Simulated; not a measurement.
# Optical absorption of CdTe by LDA, PBEsol and PBE

CdTe in the cubic space group F4̄3m; a = 6.480 Å. The same cell was run with LDA, PBEsol and PBE on 10 × 10 × 10 k-points with the bands interpolated in between, for independent particles. The plot shows ε₂.

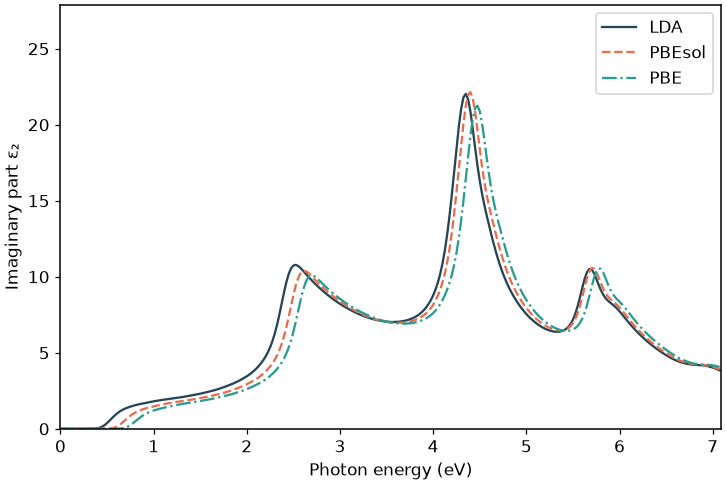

```
functional  smallest vertical gap (eV)     ε∞  one peak of ε₂ (eV)
       LDA                        0.51  10.21                  4.3
    PBEsol                        0.66   9.59                  4.4
       PBE                        0.77   9.14                  4.5
```

PBE opens the widest vertical gap, 0.77 eV, 0.26 eV more than LDA, and has the lowest ε∞. Moved up by 0.15 eV, the curve of LDA stays within 9 % of the tallest peak from that of PBE. Excitons are missing, so measured absorption is stronger near its onset. Local fields are left out. These functionals as a rule give too small a gap, while the missing spin–orbit coupling, sizeable for Te, as a rule widens it.

Values given without a source come from calculations.

What the underlying runs cost (SCF, optical response and bands, CdTe, 2 atoms, k-mesh 6×6×6, cutoff 420 eV, dense mesh 10×10×10), all on 4 threads of Arm Neoverse V1, shared host:

| level | wall time |
| --- | --- |
| PBEsol | 17 s |
| LDA | 17 s |
| PBE | 17 s |
